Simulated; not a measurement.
# Where V_B puts its levels in the gap of BP (F-43m), part 2 of 2

Charge states of V_B in BP (F-43m), set against the band edges. Model: a cell of 54 host atoms with 1 B taken out.

Place-levels on r2SCAN runs: charge-transition levels and formation energies with image-charge correction and potential alignment at the atomic sites; PAW set soft_1.

So far: The starting structure; What was run first.

### Step 3. Placing the levels, r2SCAN

A charged cell interacts with its images and the background, and its potential has another zero than the host's. place-levels removes the first by a point-charge model, screened by the static dielectric constant since the ions have relaxed around the charge, and the second by comparing potentials at atoms far from the defect.

The host is a run of the defect-free crystal in the same cutoffs, grids and k-points, so that basis and sampling errors cancel in part in the differences. The host is run in a cell of 2 atoms on a matching mesh. Its band edges are searched through the zone by a band path, so the gap is smaller than, or equal to, that on the mesh. Chemical potentials are energies per atom of B (alpha-rhombohedral (B12)), run with the same functional and cutoff.

Input file levels.point.yaml:

```yaml
host:
  run: host.point.run
states: [qm3.point.run, qm2_M1.point.run, qm1.point.run, q0_M1.point.run, qp1.point.run, qm3_M2.point.run, qm1_M2.point.run, qp1_M2.point.run]
geometry_from:
  qm3.point.run: qm3.relax.run
  qm2_M1.point.run: qm2_M1.relax.run
  qm1.point.run: qm1.relax.run
  q0_M1.point.run: q0_M1.relax.run
  qp1.point.run: qp1.relax.run
  qm3_M2.point.run: qm3_M2.relax.run
  qm1_M2.point.run: qm1_M2.relax.run
  qp1_M2.point.run: qp1_M2.relax.run
  host.point.run: host.relax.run
chemical_potentials:
  B:
    energy: -156.554104
    dataset: <sha256 of the dataset>
epsilon: 9.31
static_epsilon: 9.42
vertical:
  - { from: qm3.point.run, to: qm3.point_neutral.run }
  - { from: qm2_M1.point.run, to: qm2_M1.point_neutral.run }
  - { from: qm1.point.run, to: qm1.point_neutral.run }
  - { from: qp1.point.run, to: qp1.point_neutral.run }
  - { from: qm3_M2.point.run, to: qm3_M2.point_neutral.run }
  - { from: qm1_M2.point.run, to: qm1_M2.point_neutral.run }
  - { from: qp1_M2.point.run, to: qp1_M2.point_neutral.run }
```

Run with:

```console
$ dft place-levels levels.point.yaml -- --threads 4 --pin off --max-ram 7536MiB
```

The program printed:

```text
[... repeated set-up lines and file paths are left out, and long positions are rounded to six places ...]
(+1/0) 0.281 eV above the valence edge, 1.187 eV under the conduction edge
(0/-1) 0.719 eV above the valence edge, 0.750 eV under the conduction edge
(-1/-2) 1.512 eV above the valence edge (+1.542 eV without the band-filling correction), in the conduction band; not on the lower envelope
(-2/-3) 1.502 eV above the valence edge (+2.054 eV without the band-filling correction), in the conduction band; not on the lower envelope
(-1/-3) 1.507 eV above the valence edge (+1.798 eV without the band-filling correction), in the conduction band: charges between them are lowest nowhere
formation energy of charge +1: +3.862 eV with the Fermi level at the valence edge
formation energy of charge 0: +4.143 eV with the Fermi level at the valence edge
formation energy of charge -1: +4.862 eV with the Fermi level at the valence edge
formation energy of charge -2: +6.374 eV with the Fermi level at the valence edge
formation energy of charge -3: +7.876 eV with the Fermi level at the valence edge
vertical -3 to 0: no energy, since no alignment is typed
  the change from vertical[0].from (qm3.point.run) to vertical[0].to (qm3.point_neutral.run): by its potential at epsilon 9.31 it stands at 0.626 0.296 0.626, with an rms radius of about 2.4 Å (1.4 1.4 1.4 Å across the planes of the cell's vectors); [...]
vertical -2 to 0: no energy, since no alignment is typed
  the change from vertical[1].from (qm2_M1.point.run) to vertical[1].to (qm2_M1.point_neutral.run): by its potential at epsilon 9.31 it stands at 0.619 0.285 0.621, with an rms radius of about 2.3 Å (1.3 1.3 1.4 Å across the planes of the cell's vectors); [...]
vertical -1 to 0: no energy, since no alignment is typed
  the change from vertical[2].from (qm1.point.run) to vertical[2].to (qm1.point_neutral.run): by its potential at epsilon 9.31 it stands at 0.614 0.290 0.612, with an rms radius of about 2.2 Å (1.3 1.4 1.2 Å across the planes of the cell's vectors); [...]
vertical +1 to 0: no energy, since no alignment is typed
  the change from vertical[3].from (qp1.point.run) to vertical[3].to (qp1.point_neutral.run): by its potential at epsilon 9.31 it stands at 0.604 0.262 0.603, with an rms radius of about 2.2 Å (1.4 1.2 1.4 Å across the planes of the cell's vectors); [...]
vertical -3 to 0: no energy, since no alignment is typed
  the change from vertical[4].from (qm3_M2.point.run) to vertical[4].to (qm3_M2.point_neutral.run): by its potential at epsilon 9.31 it stands at 0.619 0.287 0.618, with an rms radius of about 3.1 Å (1.8 1.8 1.8 Å across the planes of the cell's vectors); [...]
vertical -1 to 0: no energy, since no alignment is typed
  the change from vertical[5].from (qm1_M2.point.run) to vertical[5].to (qm1_M2.point_neutral.run): by its potential at epsilon 9.31 it stands at 0.620 0.302 0.620, with an rms radius of about 2.7 Å (1.5 1.7 1.5 Å across the planes of the cell's vectors); [...]
vertical +1 to 0: no energy, since no alignment is typed
  the change from vertical[6].from (qp1_M2.point.run) to vertical[6].to (qp1_M2.point_neutral.run): by its potential at epsilon 9.31 it stands at 0.614 0.286 0.618, with an rms radius of about 2.4 Å (1.3 1.4 1.3 Å across the planes of the cell's vectors); [...]
  edges by r2scan, gap 1.469 eV; the host is sampled to repeats of 19.53 Å
  the defect's cells are sampled to repeats of 19.53 Å, like sampling
  charge +1: -24598.1527 eV with its correction of -0.075 eV, at epsilon 9.42, aligned at sites: -0.3290 eV, mean over 19 atomic sites at or beyond 4.88 Å from the defect at [0.6667, 0.3333, 0.6667], with +0.000000 for the charge's moments and without [...]
  charge 0: +0.000 eV for its dipole among its images, +0.000 omitted
  charge -1: -24579.9007 eV with its correction of +0.434 eV, at epsilon 9.42, aligned at sites: -0.1800 eV, mean over 19 atomic sites at or beyond 4.88 Å from the defect at [0.6667, 0.3333, 0.6667], with +0.000000 for the charge's moments and without [...]
  charge -2: -24569.7333 eV with its correction of +1.276 eV, at epsilon 9.42, aligned at sites: -0.1307 eV, mean over 19 atomic sites at or beyond 4.88 Å from the defect at [0.6667, 0.3333, 0.6667], with +0.000000 for the charge's moments and without [...]
  charge -3: -24559.0536 eV with its correction of +2.527 eV, at epsilon 9.42, aligned at sites: -0.0812 eV, mean over 19 atomic sites at or beyond 4.88 Å from the defect at [0.6667, 0.3333, 0.6667], with +0.000000 for the charge's moments and without [...]
  charge +1: states[7] (qp1_M2.point.run) stands 0.480 eV higher, with a moment of 2.00 μB against 0.00
  charge -1: states[2] (qm1.point.run) stands 0.224 eV higher, with a moment of 0.00 μB against 2.00
  charge -3: states[5] (qm3_M2.point.run) stands 0.685 eV higher, with a moment of 2.00 μB against 0.00
  of states[4] (qp1.point.run): its alignment with the host at atomic sites is doubtful: the mean over the far sites moves by -0.1962 eV from their farther parts to their nearer, more than 0.05 eV. [...]
  of states[3] (q0_M1.point.run): its alignment with the host at atomic sites is doubtful: the mean over the far sites moves by -0.0554 eV from their farther parts to their nearer, more than 0.05 eV. [...]
  of states[6] (qm1_M2.point.run): it parts from the run at its places by a charge that spreads by about 1.7 Å along one vector (1.4 Å or more is wide), by its potential at epsilon 9.31, taken for that of held ions (one typed too small widens it), where the [...]
  of states[1] (qm2_M1.point.run): it parts from the run that its charge is read beside by 2 carriers, of which the mean alone is read, by its potential at epsilon 9.31, taken for that of held ions (one typed too small widens it): that is narrow, but one of [...]
  of states[0] (qm3.point.run): it parts from the run at its places by a charge that spreads by about 1.4 Å along one vector (1.4 Å or more is wide), by its potential at epsilon 9.31, taken for that of held ions (one typed too small widens it), where the cell [...]
  of states[7] (qp1_M2.point.run): it parts from the run at its places by a charge that spreads by about 1.4 Å along one vector (1.4 Å or more is wide), by its potential at epsilon 9.31, taken for that of held ions (one typed too small widens it), where the [...]
  of states[2] (qm1.point.run): its alignment with the host at atomic sites is doubtful: the mean over the far sites moves by +0.0668 eV from their farther parts to their nearer, more than 0.05 eV. [...]
  of states[5] (qm3_M2.point.run): it parts from the run at its places by a charge that spreads by about 1.8 Å along one vector (1.4 Å or more is wide), by its potential at epsilon 9.31, taken for that of held ions (one typed too small widens it), where the [...]
  of vertical[0].from (qm3.point.run): it parts from the run at its places by a charge that spreads by about 1.4 Å along one vector (1.4 Å or more is wide), by its potential at epsilon 9.31, taken for that of held ions (one typed too small widens it), where [...]
  of vertical[0].to (qm3.point_neutral.run): band_overlap_at_count; stability_check_not_made
  of vertical[1].from (qm2_M1.point.run): band_overlap_at_count; stability_check_not_made; of the run under geometry_from: band_overlap_at_count; [...]
  of vertical[1].to (qm2_M1.point_neutral.run): band_overlap_at_count; stability_check_not_made
  of vertical[2].from (qm1.point.run): band_overlap_at_count; of the run under geometry_from: band_overlap_at_count
  of vertical[2].to (qm1.point_neutral.run): band_overlap_at_count; stability_check_not_made
  of vertical[3].to (qp1.point_neutral.run): band_overlap_at_count; stability_check_not_made
  of vertical[4].from (qm3_M2.point.run): its moments are held at its close (magnetization.spin_locking), by a field of 0.423 eV a Bohr magneton, and its energy and levels are of the state that this holds: a run that lets them go can end lower; [...]
  of vertical[4].to (qm3_M2.point_neutral.run): band_overlap_at_count; stability_check_not_made
  of vertical[5].from (qm1_M2.point.run): stability_check_not_made; [...]
  of vertical[5].to (qm1_M2.point_neutral.run): band_overlap_at_count; stability_check_not_made
  of vertical[6].from (qp1_M2.point.run): its moments are held at its close (magnetization.spin_locking), by a field of 0.140 eV a Bohr magneton, and its energy and levels are of the state that this holds: a run that lets them go can end lower; [...]
  of vertical[6].to (qp1_M2.point_neutral.run): it set out from the moments of a save, which an earlier run chose (saved_moments_taken); band_overlap_at_count; stability_check_not_made
```

It took 0.95 s on 4 threads of Arm Neoverse V1, shared host.

Levels between the charges placed, in eV above the valence top:

|  | gap (eV) | (+1/0) | (0/−1) | (−1/−2) | (−2/−3) |
| --- | --- | --- | --- | --- | --- |
| r2SCAN | 1.47 | 0.28 | 0.72 | 1.51 | 1.50 |

Corrections by state:

| charge | moment (μB) | image terms and alignment (eV) | band filling (eV) | ε used | over the lowest of its charge, as the program ranks them, band filling apart (eV) |
| --- | --- | --- | --- | --- | --- |
| +1 | 0.0 | -0.075 | - | 9.42 | 0.000 |
| 0 | 1.0 | 0.000 | - | - | 0.000 |
| −1 | 2.0 | 0.434 | - | 9.42 | 0.000 |
| −2 | 1.0 | 1.276 | -0.030 | 9.42 | 0.000 |
| −3 | 0.0 | 2.527 | -0.582 | 9.42 | 0.000 |
| +1 | 2.0 | -0.064 | - | 9.42 | 0.480 |
| −1 | 0.0 | 0.443 | - | 9.42 | 0.224 |
| −3 | 2.0 | 2.399 | - | 9.42 | 0.685 |

The charged structures listed were also run neutral, and place-levels reads from each pair, by the potential or the spins, how wide the charge is by which they differ; that can be the carrier of either run.

| charge | rms radius (Å) | spread where it is widest against the cell (Å) | wide from (Å) | reading |
| --- | --- | --- | --- | --- |
| +1 | 2.2 | 1.35 | 1.38 | narrow |
| −1 | 2.7 | 1.71 | 1.38 | wide |
| −2 | 2.3 | 1.36 | 1.38 | narrow |
| −3 | 2.4 | 1.43 | 1.38 | wide |

The neutral runs of these pairs need not share the spin of the lowest neutral state, and very wide values only mean spread over the cell.

From the program's caveats on the states, each cut to its opening words:

- charge +1: its alignment with the host at atomic sites is doubtful: the mean over the far sites moves by -0.1962 eV from their farther parts to their nearer, more than [...]
- charge 0 (1 μB): its alignment with the host at atomic sites is doubtful: the mean over the far sites moves by -0.0554 eV from their farther parts to their nearer, more than [...]
- charge 0 (1 μB), −2 (1 μB), +1 (2 μB), −1, −3 (2 μB): filled levels lie above empty ones at the fixed electron count
- charge 0 (1 μB), −1 (2 μB), −2 (1 μB), +1 (2 μB), −3 (2 μB): flagged: stability check not made
- charge −1 (2 μB): it parts from the run at its places by a charge that spreads by about 1.7 Å along one vector (1.4 Å or more is wide), by its potential at epsilon 9.31, taken [...]
- charge −1 (2 μB): its alignment with the host at atomic sites is doubtful: the mean over the far sites moves by +0.0726 eV from their farther parts to their nearer, more than [...]
- charge −2 (1 μB): it parts from the run that its charge is read beside by 2 carriers, of which the mean alone is read, by its potential at epsilon 9.31, taken for that of held [...]
- charge −2 (1 μB): a band-filling correction moves a carrier to the host's band edge, which changes its energy by -0.030 eV
- charge −2 (1 μB): its alignment with the host at atomic sites is doubtful: the mean over the far sites moves by +0.1824 eV from their farther parts to their nearer, more than [...]
- charge −3, +1 (2 μB): it parts from the run at its places by a charge that spreads by about 1.4 Å along one vector (1.4 Å or more is wide), by its potential at epsilon 9.31, taken [...]
- charge −3: a band-filling correction moves a carrier to the host's band edge, which changes its energy by -0.582 eV
- charge −3: its alignment with the host at atomic sites is doubtful: the mean over the far sites moves by +0.2836 eV from their farther parts to their nearer, more than [...]
- charge +1 (2 μB): its alignment with the host at atomic sites is doubtful: the mean over the far sites moves by -0.1609 eV from their farther parts to their nearer, more than [...]
- charge +1 (2 μB): its moments are held at its close (magnetization.spin_locking), by a field of 0.140 eV a Bohr magneton, and its energy and levels are of the state that this [...]

The host's formation energy from the elements is -0.472 eV per atom at this strain; it sets how far the chemical potentials can move.

Limit set by the element alone; other compounds of these elements are not counted. Chemical potentials from the elements' reference states: B 0.00 eV, P -0.94 eV. Formation energy by charge state (B-rich; gap 1.47 eV):

| charge | at valence top (eV) | at conduction bottom (eV) | correction included (eV) |
| --- | --- | --- | --- |
| +1 | 3.86 | 5.33 | -0.08 |
| 0 | 4.14 | 4.14 | 0.00 |
| −1 | 4.86 | 3.39 | 0.43 |
| −2 | 6.37 | 3.44 | 1.25 |
| −3 | 7.88 | 3.47 | 1.95 |

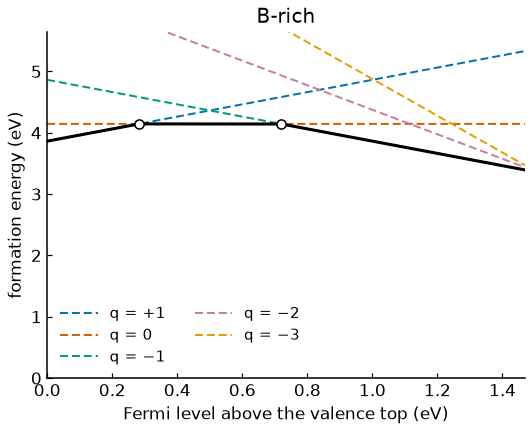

Formation energy against Fermi level; the thick line follows the lowest charge state and circles mark the transition levels.

Limit set by the element alone; other compounds of these elements are not counted. Chemical potentials from the elements' reference states: P 0.00 eV, B -0.94 eV. Formation energies (P-rich), with the Fermi level at the valence top and at the conduction bottom (gap 1.47 eV):

| charge | at valence top (eV) | at conduction bottom (eV) | correction included (eV) |
| --- | --- | --- | --- |
| +1 | 2.92 | 4.39 | -0.08 |
| 0 | 3.20 | 3.20 | 0.00 |
| −1 | 3.92 | 2.45 | 0.43 |
| −2 | 5.43 | 2.49 | 1.25 |
| −3 | 6.93 | 2.53 | 1.95 |

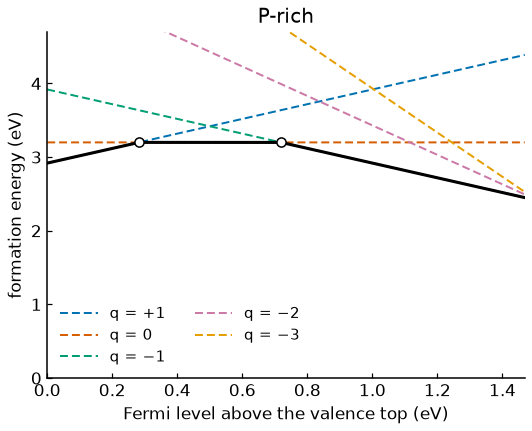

Formation energy against Fermi level; the thick line follows the lowest charge state and circles mark the transition levels.

The charge transition levels (eV, zero at the valence-band top of the host):

|  | conduction bottom | valence top |
| --- | --- | --- |
| V_B | 1.47 | 0.00 |

|  | level | energy (eV) |
| --- | --- | --- |
| V_B | (+1/0) | 0.28 |
| V_B | (0/−1) | 0.72 |
| V_B | (−1/−3) | 1.51 |

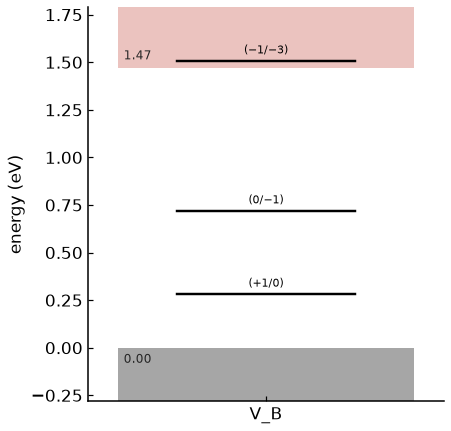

Charge transition levels. Shaded: valence and conduction bands.

### Step 4. Summary of results

```json
{"gap of the host": "1.47 eV (r2SCAN)", "level (plus 1/0)": "0.28 eV above the valence top", "level (0/minus 1)": "0.72 eV above the valence top", "level (minus 1/minus 2)": "1.51 eV above the valence top, past the conduction bottom, not a change between lowest states (1.54 eV above the valence top without the band-filling term)", "level (minus 2/minus 3)": "1.50 eV above the valence top, past the conduction bottom, not a change between lowest states (2.05 eV above the valence top without the band-filling term)", "lowest of the charges placed, just above the valence top (0.02 eV)": "+1", "lowest of the charges placed, just below the conduction bottom (0.02 eV)": "−1", "lowest formation energy at mid-gap of the charges run, B-rich": "4.13 eV", "lowest formation energy at mid-gap of the charges run, P-rich": "3.18 eV"}
```

Of the charges placed (−3, −2, −1, 0 and +1), the lowest changes at 0.28 eV (+1/0) and 0.72 eV (0/−1) above the valence top, in a gap of 1.47 eV. Charges above +1 were not placed, so these runs say nothing of levels that involve them. States placed: +1 at 0 μB and 2 μB; 0 at 1 μB; −1 at 2 μB and 0 μB; −2 at 1 μB; −3 at 0 μB and 2 μB. Other spin states or structures, where not listed, weren't placed. The program finds carriers beyond a band edge of the host and adds a band-filling term at charge −3 (-0.58 eV) and −2 (-0.03 eV); steps to such a charge show no bound level, and a defect level inside a band would be read the same way. Corrections reach 2.5 eV, so the cell is small for these charges and their levels are rough. The program doubts the alignment of potentials for at least one state, a sign that the cell is small. Keep in mind: r2SCAN makes the gap too small and tends to spread out bound carriers.

[Logs are printed without paths, hosts, clocks, repeated set-up lines and the standing remarks that a program may print on its own settings, such as how far it seeks lower states.]

[Hosts, paths, dates, database ids (printed as entryN), source tags and the programs' standing remarks are cut or masked in the printed files.]

[Where a table of states has a column of steps, it counts the stored structures, which are thinned; the runs took as many ionic steps or more.]

[A defect's name tells the site on which it was built; relaxed atoms can leave that site.]

[For some hosts the program warned that the k-mesh of the response run may be too coarse for force constants and the static dielectric constant; such warnings are not shown here.]
